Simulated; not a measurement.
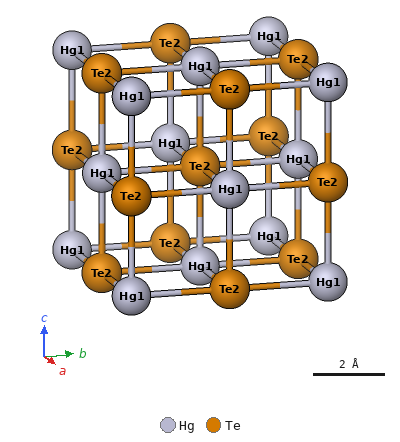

The input geometry (ball-and-stick view of the cell 4 times as large as that of the calculation, set on its symmetry axes, seen slightly off an axis; atoms are numbered from 1 in the order of the input). Near neighbours in the crystal (not all of them lie inside the picture): Hg has 6 Te at 2.92 Å; Te has 6 Hg at 2.92 Å.

Run report: HgTe, single-point calculation

- system: HgTe (Fm-3m, 2 atoms in the cell)
- method: DFT PBEsol, scalar-relativistic, plane waves, PAW, no spin polarisation

The structure derives from a Materials Project entry. It belongs to a series of runs on one base structure; here: strain -0.050 along x and y, -0.050 along z, atoms carried along. Figures and captions count atoms from 1; the log counts them from 0 in places.

### The input
```yaml
crystal:
  lattice:
    - [0.0, 2.92326115, 2.92326115]
    - [2.92326115, 0.0, 2.92326115]
    - [2.92326115, 2.92326115, 0.0]
  atoms:
    - { symbol: Hg, position: [0.0, 0.0, 0.0] }
    - { symbol: Te, position: [0.5, 0.5, 0.5] }
basis:
  ecutwfc: 420
kpoints:
  mp_grid: { grid: [14, 14, 14] }
hamiltonian:
  xc: pbesol
scf:
  occupations: { method: gaussian, width: 0.15 }
output:
  forces: true
  stress: true
  eigenvalues: true
```

Machine: 1 thread of an Arm (aarch64) CPU, shared host.

Launch command:
```bash
dft run input.yaml --threads 1 --pin off --max-ram 1228MiB --backend cpu --events-out ev --progress --plain --runs-dir out
```

### Output
```
Engine: dft, aarch64-unknown-linux-gnu
Pseudopotentials: kind: paw
Pseudopotential: Hg, paw, valence charge 20, recommended cutoff 420 eV (normal), Hg.paw
Pseudopotential: Te, paw, valence charge 16, recommended cutoff 420 eV (normal), Te.paw
Functional definition: PBEsol
  exchange = pbesol_x
  correlation = pbesol_c
Crystal: 2 atoms, lattice volume = 49.961 Å³
Basis set: ecut = 420 eV, 941 PW (Γ), exchange–correlation on 60×60×60 points (8 copies of the dense FFT grid, shifted against one another)
Bands: 22, of which v1, the nominal top of the filled ones, is band 18 counted from 1 (17 counted from 0)
Symmetry: 48 space group operations
Space group: Fm-3m (ITA 225), of the structure as read, at distance tolerance 3.7e-5 Å
k-points: 104 of 2744
Non-local potential: Hg, projectors of the file, l = 0: 3, l = 1: 2, l = 2: 2, l = 3: 1
Non-local potential: Te, projectors of the file, l = 0: 2, l = 1: 2, l = 2: 2, l = 3: 2
PAW form: soft (Blöchl's): semilocal exchange-correlation on the pseudo side does not see the compensation charge
PAW frozen core: Hg, regenerated for the run's functional, and the local potential with it (the file was generated under x = pbe(κ = 0.804, μ = 0.2195149727645171), c = pbe(β = 0.06672455060314922))
PAW frozen core: Te, regenerated for the run's functional, and the local potential with it (the file was generated under x = pbe(κ = 0.804, μ = 0.2195149727645171), c = pbe(β = 0.06672455060314922))
PAW one-centre angular grid: Hg, 590 points (default); XC on 64 Gauss nodes
PAW one-centre angular grid: Te, 590 points (default); XC on 64 Gauss nodes
Initial density: superposition of atomic densities (neutral atoms: chi_scale 0, normalization atom), corrected by the library's trained network
Initial wavefunctions: pseudopotential atomic-orbital guess
Functional: x = pbesol(κ = 0.804, μ = 0.12345679012345678), c = pbesol(β = 0.046)
SCF iter   1: F=—  HF=-20569.587145 eV  |F-HF|=—  |Δ(HF+E_count)|=         —  Δρ=3.38e-3  dr2=6.16e-3  ethr=1.77e-3  ⟨swp⟩=5.5  Hψ=10081  notcnv=0
preconditioner: auto → LDOS  [metal: Δε(μ)=0.009 eV  Ē_g=11.118 eV  σ=0.150 eV  W_gap=0.04  n_scr=14 (ndim 8)  ℏωp=22.3 eV  f_vac=0.011  D(μ)=1.08/eV (n_scr^D=8)  β→1.0]
SCF iter   2: F=—  HF=-20569.585380 eV  |F-HF|=—  |Δ(HF+E_count)|=   1.77e-3  Δρ=2.08e-3  dr2=1.60e-3  ethr=1.71e-5  ⟨swp⟩=2.0  Hψ=4850  notcnv=0
SCF iter   3: F=—  HF=-20569.584668 eV  |F-HF|=—  |Δ(HF+E_count)|=   7.12e-4  Δρ=3.48e-4  dr2=8.07e-5  ethr=4.44e-6  ⟨swp⟩=2.0  Hψ=4061  notcnv=0
SCF iter   4: F=—  HF=-20569.584642 eV  |F-HF|=—  |Δ(HF+E_count)|=   2.55e-5  Δρ=5.26e-5  dr2=1.87e-6  ethr=2.24e-7  ⟨swp⟩=2.1  Hψ=3348  notcnv=0
iter 5 did not close the SCF: its close was put off for the readings that it lacked (scf_convergence_deferred on its scf_iter line)
SCF iter   5: F=-20569.584642 eV  HF=-20569.584642 eV  |F-HF|=4.26e-8  |Δ(HF+E_count)|=   5.19e-7  Δρ=1.28e-5  dr2=4.73e-8  ethr=5.19e-9  ⟨swp⟩=2.0  Hψ=3764  notcnv=0
SCF iter   6: F=-20569.584642 eV  HF=-20569.584642 eV  |F-HF|=9.20e-10  |Δ(HF+E_count)|=   1.73e-8  Δρ=1.65e-6  dr2=5.17e-10  ethr=1.31e-10  ⟨swp⟩=3.9  Hψ=10796  notcnv=0
SCF 1 converged in 6 iterations: F = -20569.584642 eV  dr2 = 5.17e-10
  greatest PAW one-centre occupation: 1.000 electrons in one spin orbital (limit 2), on the Hg atom at site 0 (counted from 0), in its partial waves of l = 0
```

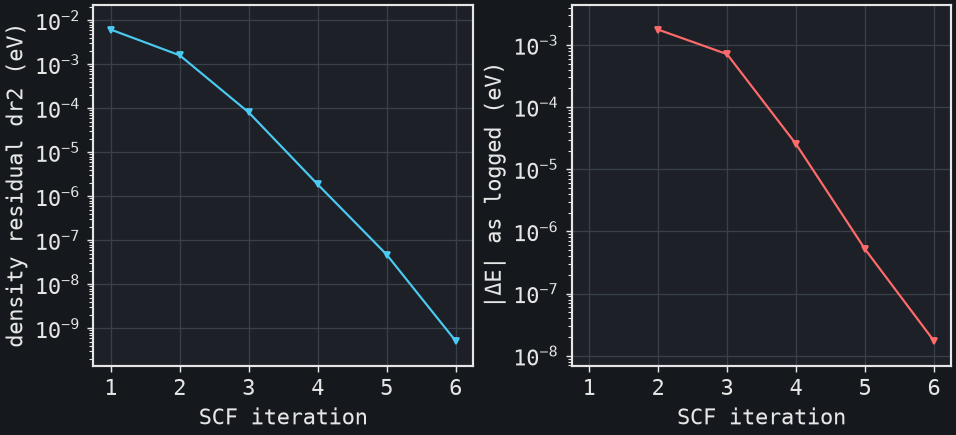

Convergence of the self-consistent field: density residual dr2 and size of the energy change against the SCF iteration. The residual falls at every step.

```
SCF converged after 6 iterations
Free energy (F): -20569.584642 eV
Harris-Foulkes:  -20569.584642 eV  (|F-HF|=9.20e-10)
Internal energy: -20569.572573 eV  (E = F + TS)
E sigma→0 (E₀):  -20569.578607 eV
Entropy (-TS):   -0.012068 eV (-6.034 meV/atom)
Fermi energy:    13.399186 eV
--- Per-component energies (eV) ---
  E_band       = -611.666856
  E_kinetic    = 787.246260
  E_local      = -3692.059681  (includes V_loc(G=0)·N_el)
  E_nonlocal   = -231.972332
  E_hartree    = 1858.154392
  E_xc         = -343.964237
  E_vxc        = -368.082980  (∫ρ·V_xc dr)
  E_paw        = -14384.959676  (= ΣΔE_a)
  E_vpaw       = -823.108491  (= ΣTr[D̂ρ^β])
  E_aug_tail   = 0.000720  (compensation charges beyond the density's cutoff)
  E_ewald      = -4562.721485
  E_core_change = 0.703466  (= ΣΔE_core)
  E_smearing   = -0.012068  (= −TS)
  E_closure    = -0.000000  (closes the sum)
  Σ components = -20569.584642   (vs F -20569.584642, Δ=0.00e0)
--- Forces (eV/Å), atoms counted from 1 ---
  atom   1  Hg    -0.00000000    -0.00000000    -0.00000000
  atom   2  Te     0.00000000    -0.00000000     0.00000000
  max |Σ_I F_I| component: 2.79e-29 eV/Å
--- Stress (GPa, compression-positive) ---
        5.893440       0.000000       0.000000
        0.000000       5.893440       0.000000
        0.000000       0.000000       5.893440
  P = ⅓ Tr σ = 5.8934 GPa (58.934 kbar)
--- Band table (eV; the first three rows and the last of 104) ---
  k-point 0: bands = ["-101.7800", "-50.1733", "-50.1733", "-50.1733", "-23.4877", "-23.4877", "-23.4819", "-23.4819", "-23.4819", "0.3352", "6.1657", "6.1657", "6.2274", "6.2274", "6.2274", "12.4558", "12.4558", "12.4558", "12.9568", "21.0171", "21.1517", "21.1517"]
  k-point 1: bands = ["-101.7800", "-50.1733", "-50.1733", "-50.1733", "-23.4876", "-23.4876", "-23.4819", "-23.4819", "-23.4819", "0.3909", "6.1418", "6.1418", "6.2179", "6.2359", "6.2359", "11.5115", "12.5124", "12.5124", "13.8664", "20.1132", "20.7696", "20.7696"]
  k-point 2: bands = ["-101.7800", "-50.1735", "-50.1733", "-50.1733", "-23.4874", "-23.4874", "-23.4818", "-23.4816", "-23.4816", "0.5550", "6.0704", "6.0704", "6.1859", "6.2664", "6.2664", "10.3822", "12.6735", "12.6735", "14.8692", "19.1879", "20.0049", "20.0049"]
  k-point 103: bands = ["-101.7800", "-50.1739", "-50.1738", "-50.1737", "-23.4881", "-23.4860", "-23.4812", "-23.4801", "-23.4783", "1.8853", "5.8650", "6.1235", "6.2260", "6.5736", "7.2547", "8.5294", "9.1529", "9.6526", "15.1989", "18.5438", "19.6079", "20.7232"]
```

### Key numbers

```tsv
quantity	value
outcome	converged
space group (tolerance 0.01 Å)	Fm-3m (225)
electrons treated	36
free energy	−20569.5846 eV
Fermi energy	13.399 eV
gap on the k-point mesh	none (metallic)
pressure	5.89 GPa
largest force (length of the vector)	under 0.001 eV/Å
wall time	9.8 s
peak memory	0.44 GiB
```

Spin–orbit coupling is left out, which matters for Hg. The cell is under a pressure of 5.9 GPa at this level, so it is not at its equilibrium volume.
